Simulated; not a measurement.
# Run report: HfO₂, single-point calculation

System: HfO₂ (Fm-3m, 3 atoms in the cell).
Method: DFT r2SCAN, scalar-relativistic, plane waves, PAW, no spin polarisation.

The structure derives from a Materials Project entry. It belongs to a series of runs on one base structure; here: structure listed in a database for this formula (Fm-3m, No. 225).

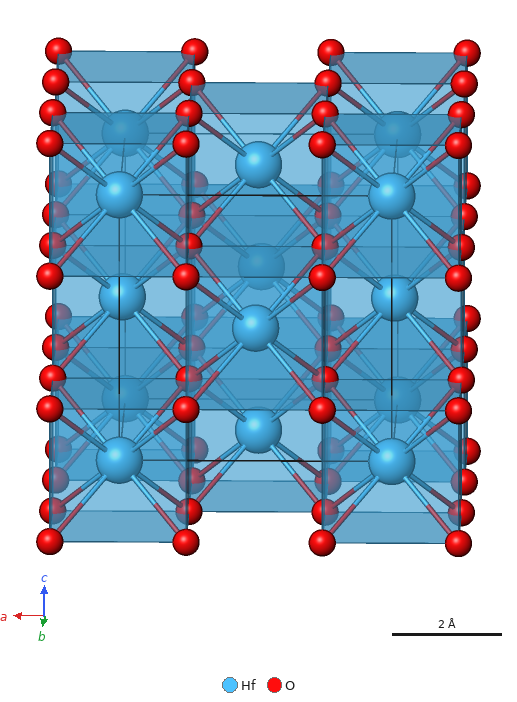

The structure as given in the input (polyhedral view of the cell 4 times as large as that of the calculation, set on its symmetry axes, seen at an oblique angle; polyhedra are completed across the faces of the cell).

## Input file
```yaml
crystal:
  lattice:
    - [0.0, 2.51607961, 2.51607961]
    - [2.51607961, 0.0, 2.51607961]
    - [2.51607961, 2.51607961, 0.0]
  atoms:
    - { symbol: Hf, position: [0.0, 0.0, 0.0] }
    - { symbol: O, position: [0.75, 0.75, 0.75] }
    - { symbol: O, position: [0.25, 0.25, 0.25] }
basis:
  ecutwfc: 500
kpoints:
  mp_grid: { grid: [6, 6, 6] }
hamiltonian:
  xc: r2scan
scf:
  occupations: { method: gaussian, width: 0.1 }
  lower_state_search: "off"
output:
  forces: true
  stress: true
  eigenvalues: true
```

Hardware: 1 thread of Arm Neoverse V2, 24 GiB of memory available, shared host.

Command:
```bash
dft run input.yaml --threads 1 --pin off --max-ram 3072MiB --backend cpu --events-out ev --progress --plain --runs-dir out
```

## The program's output
```
Engine: dft, aarch64-unknown-linux-gnu
Pseudopotentials: kind: paw
Pseudopotential: Hf, paw, valence charge 26, recommended cutoff 500 eV (meta_gga), Hf.paw
Pseudopotential: O, paw, valence charge 6, recommended cutoff 500 eV (meta_gga), O.paw
Functional definition: r2SCAN
  parameter k0 = 0.174
  parameter k1 = 0.065
  parameter a1 = 4.9479
  exchange = r2scan_x(k0 = k0, k1 = k1, a1 = a1)
  correlation = r2scan_c
Crystal: 3 atoms, lattice volume = 31.857 Å³
Basis set: ecut = 500 eV, 869 PW (Γ), exchange–correlation on 108×108×108 points (64 copies of the dense FFT grid, shifted against one another)
Bands: 23, of which v1, the nominal top of the filled ones, is band 19 counted from 1 (18 counted from 0)
Symmetry: 48 space group operations
Space group: Fm-3m (ITA 225), of the structure as read, at distance tolerance 3.2e-5 Å
k-points: 16 of 216
Non-local potential: Hf, projectors of the file, l = 0: 3, l = 1: 2, l = 2: 2, l = 3: 3
Non-local potential: O, projectors of the file, l = 0: 2, l = 1: 2, l = 2: 1
PAW form: soft (Blöchl's): semilocal exchange-correlation on the pseudo side does not see the compensation charge
PAW frozen core: Hf, regenerated for the run's functional (the file was generated under x = pbe(κ = 0.804, μ = 0.2195149727645171), c = pbe(β = 0.06672455060314922))
PAW frozen core: O, regenerated for the run's functional (the file was generated under x = pbe(κ = 0.804, μ = 0.2195149727645171), c = pbe(β = 0.06672455060314922))
PAW one-centre angular grid: Hf, 974 points (default); XC on 160 Gauss nodes
PAW one-centre angular grid: O, 302 points (default); XC on 160 Gauss nodes
Initial density: superposition of atomic densities (neutral atoms: chi_scale 0, normalization atom), corrected by the library's trained network
Initial wavefunctions: pseudopotential atomic-orbital guess
Functional: x = r2scan, c = r2scan; τ floored in thin density (d = 2e-4 eV/Å³)
SCF iter   1: F=-16876.156119 eV  HF=-16876.119392 eV  |F-HF|=3.67e-2  |Δ(HF+E_count)|=         —  Δρ=1.18e-2  dr2=3.98e-2  dr2_τ=2.32e-1  ethr=1.77e-3  ⟨swp⟩=4.6  Hψ=1409  notcnv=0
preconditioner: auto → none  [insulator: Δε(μ)=4.506 eV  Ē_g=19.424 eV  σ=0.100 eV  W_gap=1.00  n_scr=14 (ndim 8)  ℏωp=39.5 eV  f_vac=0.057  D(μ)=0.00/eV (n_scr^D=0)  ε∞_Penn≈5.1]
SCF iter   2: F=-16876.182657 eV  HF=-16876.183538 eV  |F-HF|=8.81e-4  |Δ(HF+E_count)|=   6.41e-2  Δρ=5.98e-3  dr2=3.33e-3  dr2_τ=2.34e-3  ethr=1.05e-4  ⟨swp⟩=2.0  Hψ=928  notcnv=0
SCF iter   3: F=-16876.183724 eV  HF=-16876.183654 eV  |F-HF|=7.02e-5  |Δ(HF+E_count)|=   1.16e-4  Δρ=2.52e-3  dr2=8.57e-4  dr2_τ=1.33e-4  ethr=8.75e-6  ⟨swp⟩=2.0  Hψ=668  notcnv=0
SCF iter   4: F=-16876.183616 eV  HF=-16876.183871 eV  |F-HF|=2.56e-4  |Δ(HF+E_count)|=   2.17e-4  Δρ=1.13e-3  dr2=2.39e-4  dr2_τ=4.23e-5  ethr=2.25e-6  ⟨swp⟩=2.2  Hψ=681  notcnv=0
SCF iter   5: F=-16876.183787 eV  HF=-16876.183800 eV  |F-HF|=1.25e-5  |Δ(HF+E_count)|=   7.13e-5  Δρ=2.42e-4  dr2=1.57e-5  dr2_τ=1.32e-6  ethr=6.30e-7  ⟨swp⟩=2.0  Hψ=648  notcnv=0
SCF iter   6: F=-16876.183796 eV  HF=-16876.183797 eV  |F-HF|=1.07e-6  |Δ(HF+E_count)|=   3.03e-6  Δρ=7.59e-5  dr2=1.68e-6  dr2_τ=1.54e-7  ethr=4.12e-8  ⟨swp⟩=2.0  Hψ=597  notcnv=0
SCF iter   7: F=-16876.183797 eV  HF=-16876.183797 eV  |F-HF|=1.19e-8  |Δ(HF+E_count)|=   2.08e-7  Δρ=1.20e-5  dr2=3.04e-8  dr2_τ=3.25e-9  ethr=2.63e-10  ⟨swp⟩=3.4  Hψ=1598  notcnv=0
SCF 1 converged in 7 iterations: F = -16876.183797 eV  dr2 = 3.04e-8
  greatest PAW one-centre occupation: 0.999 electrons in one spin orbital (limit 2), on the Hf atom at site 0 (counted from 0), in its partial waves of l = 3
SCF converged after 7 iterations
Free energy (F): -16876.183797 eV
Harris-Foulkes:  -16876.183797 eV  (|F-HF|=1.19e-8)
Internal energy: -16876.183797 eV  (E = F + TS)
E sigma→0 (E₀):  -16876.183797 eV
Fermi energy:    18.329110 eV
--- Per-component energies (eV) ---
  E_band       = 43.987246
  E_kinetic    = 776.485465
  E_local      = -5673.181000  (includes V_loc(G=0)·N_el)
  E_nonlocal   = -1152.286971
  E_hartree    = 2610.571164
  E_xc         = -431.544667
  E_vxc        = -505.918852  (∫ρ·V_xc dr)
  E_paw        = -7271.498464  (= ΣΔE_a)
  E_vpaw       = 1350.212327  (= ΣTr[D̂ρ^β])
  E_aug_tail   = 0.002104  (compensation charges beyond the density's cutoff)
  E_vtau       = 27.528841  (kinetic-family band-sum trace: ∫τ·v_τ [+ j·A + Jᵃ·Aᵃ] dr)
  E_ewald      = -5734.989068
  E_core_change = 0.257640  (= ΣΔE_core)
  E_smearing   = -0.000000  (= −TS)
  E_closure    = 0.000000  (closes the sum)
  Σ components = -16876.183797   (vs F -16876.183797, Δ=0.00e0)
--- Forces (eV/Å), atoms counted from 1 ---
  atom   1  Hf    -0.00000000     0.00000000    -0.00000000
  atom   2  O     -0.00000000     0.00000000     0.00000000
  atom   3  O     -0.00000000     0.00000000    -0.00000000
  max |Σ_I F_I| component: 1.73e-18 eV/Å
--- Stress (GPa, compression-positive) ---
        4.376463      -0.000000       0.000000
       -0.000000       4.376463      -0.000000
       -0.000000      -0.000000       4.376463
  P = ⅓ Tr σ = 4.3765 GPa (43.765 kbar)
--- Band table (eV; the first three rows and the last of 16) ---
  k-point 0: bands = ["-46.3810", "-14.2339", "-14.2339", "-14.2339", "-3.7633", "-0.8321", "5.2573", "5.2573", "5.2573", "5.3319", "5.3319", "5.3319", "5.5279", "10.5258", "10.5258", "10.5258", "15.5004", "15.5004", "15.5004", "20.6144", "20.6144", "22.7499", "27.4715"]
  k-point 1: bands = ["-46.3769", "-14.3695", "-14.2480", "-14.2480", "-3.3901", "-1.0784", "5.2635", "5.2635", "5.2655", "5.3211", "5.3211", "5.3322", "5.4498", "10.8029", "10.8029", "11.2915", "14.7570", "15.0391", "15.0391", "21.0666", "21.0666", "23.6541", "26.3866"]
  k-point 2: bands = ["-46.3685", "-14.6231", "-14.2760", "-14.2760", "-2.7207", "-1.4063", "5.2700", "5.2700", "5.2875", "5.3090", "5.3090", "5.3327", "5.3538", "11.3609", "11.3609", "12.6977", "13.5514", "14.4126", "14.4126", "21.4302", "21.4302", "23.6655", "26.4580"]
  k-point 15: bands = ["-46.3588", "-14.6806", "-14.4774", "-14.3737", "-1.8832", "-1.6411", "5.2734", "5.2829", "5.2903", "5.2965", "5.2993", "5.3114", "5.3345", "10.0666", "11.5821", "12.9738", "13.9603", "14.6206", "15.9902", "21.1719", "22.1265", "23.7251", "24.3824"]
```

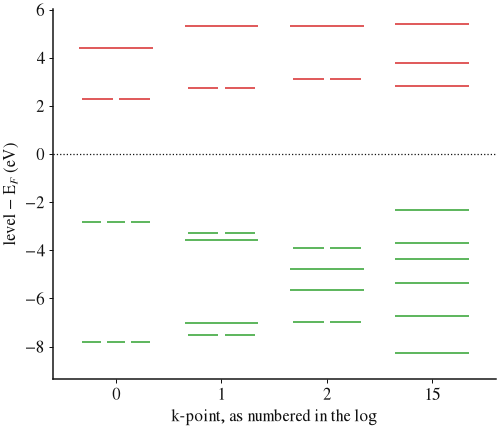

Kohn–Sham levels near the Fermi level (dotted) at the few k-points that the log prints; levels within 0.02 eV of each other stand side by side. Among these points the highest filled and lowest empty levels are 4.62 eV apart; the gap on the full mesh, 4.34 eV, has an edge at a point that isn't printed.

## Key numbers

```json
{"quantity": "outcome", "value": "converged"}
{"quantity": "space group (tolerance 0.01 Å)", "value": "Fm-3m (225)"}
{"quantity": "electrons treated", "value": "38"}
{"quantity": "free energy", "value": "−16876.1838 eV"}
{"quantity": "Fermi energy", "value": "18.329 eV"}
{"quantity": "gap on the k-point mesh", "value": "4.34 eV"}
{"quantity": "pressure", "value": "4.38 GPa"}
{"quantity": "largest force (length of the vector)", "value": "under 0.001 eV/Å"}
{"quantity": "wall time", "value": "2.3 s"}
{"quantity": "peak memory", "value": "0.36 GiB"}
```

## Notes

Spin–orbit coupling is left out, which matters for Hf.
